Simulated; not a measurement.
## Al16Cu: a failed or faulty run and its cure

System: Al16Cu (slab, 17 atoms in the cell).
Method of run 1: DFT, PBE, dispersion d3bj, plane waves, PAW, PAW set soft_1.

The structure derives from an entry of the Crystallography Open Database. Text and figures count atoms from 1; the logs count them from 0 in places.

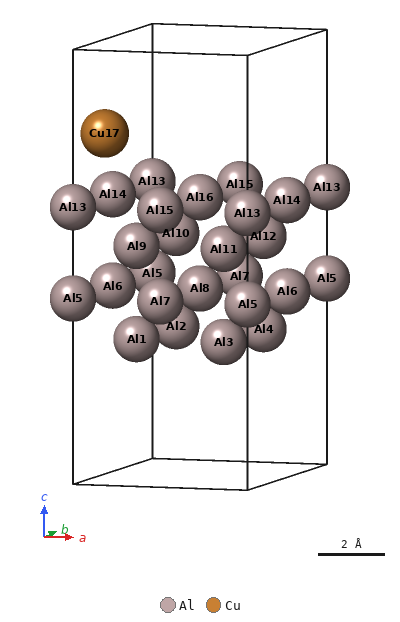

Fig. 1: The structure (spheres-only view of the cell of the calculation, with the vacuum cut short, seen slightly off an axis; atoms are numbered from 1 in the order of the input).

### Input file, run 1
```yaml
crystal:
  lattice:
    - [5.6314608543, 0.0, 0.0]
    - [0.0, 7.9640883162, 0.0]
    - [0.0, 0.0, 21.3288851192]
  atoms:
    - { symbol: Al, position: [0.25, 0.25, 0.1875391038] }
    - { symbol: Al, position: [0.25, 0.75, 0.1875391038] }
    - { symbol: Al, position: [0.75, 0.25, 0.1875391038] }
    - { symbol: Al, position: [0.75, 0.75, 0.1875391038] }
    - { symbol: Al, position: [0.0, 0.0, 0.2535465489] }
    - { symbol: Al, position: [0.0, 0.5, 0.2535465489] }
    - { symbol: Al, position: [0.5, 0.0, 0.2535465489] }
    - { symbol: Al, position: [0.5, 0.5, 0.2535465489] }
    - { symbol: Al, position: [0.25, 0.25, 0.3225569796] }
    - { symbol: Al, position: [0.25, 0.75, 0.3225569796] }
    - { symbol: Al, position: [0.75, 0.25, 0.3225569796] }
    - { symbol: Al, position: [0.75, 0.75, 0.3225569796] }
    - { symbol: Al, position: [0.0, 0.0, 0.3858094351] }
    - { symbol: Al, position: [0.0, 0.5, 0.3858094351] }
    - { symbol: Al, position: [0.5, 0.0, 0.3858094351] }
    - { symbol: Al, position: [0.5, 0.5, 0.3858094351] }
    - { symbol: Cu, position: [0.125, 0.125, 0.4889559422] }
basis:
  ecutwfc: 420
  ENCUT: 60
kpoints:
  mp_grid: { grid: [5, 4, 1] }
hamiltonian:
  xc: pbe
  pseudopotentials: { kind: paw, paw: { folder: soft_1 } }
  dispersion: d3bj
scf:
  occupations: { method: gaussian, width: 0.1 }
  max_iter: 80
output:
  forces: true
  eigenvalues: true
efield:
  axis: 3
  dipole_correction: true
  ramp_width: 0.04
```

Launched with:
```bash
dft run input.yaml --threads 1 --pin off --max-ram 3072MiB --backend cpu --events-out ev --progress --plain --runs-dir out
```

Hardware: 1 thread of Arm Neoverse V2, 24 GiB of memory available, shared host.

### Output (run 1)
```
Error: YAML parse error: error: line 26 column 3: unknown field `ENCUT`, expected one of ecutwfc, ecutrho_ratio, smooth_cutoff_half_width, xc_grid, low_memory, fft_grid_basis, precision, gaussian, splines
  --> <input>:26:3
   |
24 | basis:
25 |   ecutwfc: 420
26 |   ENCUT: 60
   |   ^ unknown field `ENCUT`, expected one of ecutwfc, ecutrho_ratio, smooth_cutoff_half_width, xc_grid, low_memory, fft_grid_basis, precision, gaussian, splines
27 | kpoints:
28 |   mp_grid: { grid: [5, 4, 1] }
   |
```

Question: What should be changed in this input?

Answer: The input was spoiled on purpose: a keyword of another program (`basis.ENCUT`). The program refused the input: “YAML parse error: error: line 26 column 3: unknown field `ENCUT`, expected one of ecutwfc, ecutrho_ratio, smooth_cutoff_half_width, xc_grid, low_memory, fft_grid_basis, precision, gaussian, splines --> <input>:26:3 | 24 | basis: 25 | ecutwfc: 420 26 | ENCUT: 60 | ^ unknown field `ENCUT`, expected one of ecutwfc, …”

A run of the same system that converges differs from this input as follows (lines with − go, lines with + come):
```diff
-  ENCUT: 60
-  max_iter: 80
```

### Output, shortened to warnings, some set-up lines, iterations and results (run 2)
```
Basis set: ecut = 420 eV, 18727 PW (Γ), exchange–correlation on 80×108×288 points (8 copies of the dense FFT grid, shifted against one another)
Symmetry: 1 space group operations
k-points: 11 of 20 (time reversal used)
Initial density: superposition of atomic densities (neutral atoms: chi_scale 0, normalization atom)
[...]
SCF iter   1: F=—  HF=-15229.334968 eV  |F-HF|=—  |Δ(HF+E_count)|=         —  Δρ=1.95e-1  dr2=5.48e2  ethr=3.10e-3  p=0.000 e·Å  D=1.00e-6 V/Å  ΔV_dip=-0.00 eV  …
SCF iter   2: F=—  HF=-15219.790954 eV  |F-HF|=—  |Δ(HF+E_count)|=    9.54e0  Δρ=1.16e-1  dr2=1.71e2  ethr=3.10e-3  p=-0.062 e·Å  D=-1.17e-2 V/Å  ΔV_dip=0.25 eV  …
SCF iter   3: F=—  HF=-15219.599659 eV  |F-HF|=—  |Δ(HF+E_count)|=   1.91e-1  Δρ=9.97e-2  dr2=1.22e2  ethr=3.10e-3  p=-0.003 e·Å  D=-6.32e-4 V/Å  ΔV_dip=0.01 eV  …
SCF iter   4: F=—  HF=-15219.546575 eV  |F-HF|=—  |Δ(HF+E_count)|=   5.31e-2  Δρ=2.72e-2  dr2=6.26e0  ethr=3.10e-3  p=0.037 e·Å  D=7.00e-3 V/Å  ΔV_dip=-0.15 eV  …
SCF iter   5: F=—  HF=-15221.281703 eV  |F-HF|=—  |Δ(HF+E_count)|=    1.74e0  Δρ=1.20e-2  dr2=2.15e0  ethr=3.10e-3  p=0.020 e·Å  D=3.81e-3 V/Å  ΔV_dip=-0.08 eV  …
[... 6 lines ...]
SCF iter  12: F=—  HF=-15221.976168 eV  |F-HF|=—  |Δ(HF+E_count)|=   8.73e-4  Δρ=1.62e-4  dr2=2.59e-4  ethr=1.25e-5  p=0.031 e·Å  D=5.90e-3 V/Å  ΔV_dip=-0.13 eV  …
SCF iter  13: F=—  HF=-15221.976173 eV  |F-HF|=—  |Δ(HF+E_count)|=   5.61e-6  Δρ=3.51e-5  dr2=1.48e-5  ethr=3.86e-7  p=0.031 e·Å  D=5.80e-3 V/Å  ΔV_dip=-0.12 eV  …
SCF iter  14: F=—  HF=-15221.976068 eV  |F-HF|=—  |Δ(HF+E_count)|=   1.05e-4  Δρ=8.10e-6  dr2=9.75e-7  ethr=2.21e-8  p=0.031 e·Å  D=5.80e-3 V/Å  ΔV_dip=-0.12 eV  …
SCF iter  15: F=-15221.976069 eV  HF=-15221.976069 eV  |F-HF|=3.08e-9  |Δ(HF+E_count)|=   3.16e-7  Δρ=2.11e-6  dr2=5.34e-8  ethr=1.49e-10  p=0.031 e·Å  D=5.79e-3 V/Å  …
SCF 1 converged in 15 iterations: F = -15221.976069 eV  dr2 = 5.34e-8
SCF converged after 15 iterations
Free energy (F): -15221.976069 eV
Harris-Foulkes:  -15221.976069 eV  (|F-HF|=3.08e-9)
Internal energy: -15221.925191 eV  (E = F + TS)
E sigma→0 (E₀):  -15221.950630 eV
Entropy (-TS):   -0.050878 eV (-2.993 meV/atom)
Fermi energy:    -0.380849 eV
Dipole field:    D = 0.005790 V/Å  (p = 0.030607 e·Å, saw-weighted, corrected)
Work function:   Φ+ = 3.9088 eV   Φ− = 4.0322 eV
Levels:          The Fermi level and band energies are counted from a zero that moves with the ramp; work functions are not
--- Per-component energies (eV) ---
  E_band       = -876.852461
  E_kinetic    = 600.392796
  E_local      = -19891.856357  (includes V_loc(G=0)·N_el)
  E_nonlocal   = 1069.203231
  E_hartree    = 9350.367845
  E_xc         = -654.764590
  E_vxc        = -532.255605  (∫ρ·V_xc dr)
  E_paw        = -9339.070074  (= ΣΔE_a)
  E_vpaw       = -823.040516  (= ΣTr[D̂ρ^β])
  E_aug_tail   = 0.000935  (compensation charges beyond the density's cutoff)
  E_efield     = 0.000089  (sawtooth field / dipole correction)
  E_vefield    = -0.051811  (∫n·V_field dr)
  E_ewald      = 3647.394516
  E_disp       = -3.593582  (pairwise vdW)
  E_smearing   = -0.050878  (= −TS)
  E_closure    = 0.000000  (closes the sum)
  Σ components = -15221.976069   (vs F -15221.976069, Δ=0.00e0)
--- Forces (eV/Å), atoms counted from 1 ---
  atom   1  Al    -0.02389774    -0.01860629     0.18459817
  atom   2  Al     0.04800820    -0.00878628     0.18725275
  atom   3  Al     0.04023060    -0.01891720     0.19717652
  atom   4  Al    -0.03675378    -0.01405823     0.16571457
  atom   5  Al    -0.11521379     0.03794338    -0.14785846
  atom   6  Al    -0.04789788    -0.01159927    -0.10407565
  atom   7  Al     0.12944008    -0.00929010    -0.12314929
  atom   8  Al     0.02312935     0.02291511    -0.09574970
  atom   9  Al     0.05499473     0.02818403    -0.10960267
  atom  10  Al     0.06470273     0.04760046     0.04546913
  atom  11  Al    -0.03471224    -0.05207743    -0.07533943
  atom  12  Al    -0.04166193     0.05099170    -0.05146041
  atom  13  Al    -0.09041330     0.24154126     0.69270589
  atom  14  Al     0.01479553    -0.14299971     0.15322134
  atom  15  Al    -0.00181178     0.07051651     0.23915077
  atom  16  Al    -0.01300518    -0.01720373     0.00716759
  atom  17  Cu     0.03003140    -0.20619358    -1.16527943
  max |Σ_I F_I| component: 5.83e-5 eV/Å
```

### The two runs side by side

| quantity | run 1 | run 2 |
| --- | --- | --- |
| outcome | refused | converged |
| free energy per atom (eV) | – | −895.4104 |
| gap on the mesh (eV) | – | 0.00 |
| work function (eV) | – | 3.91 |
| largest force (eV/Å) | – | 1.184 |
| SCF iterations | – | 15 |
| irreducible k-points | – | 11 |
| plane waves at Γ | – | 18727 |
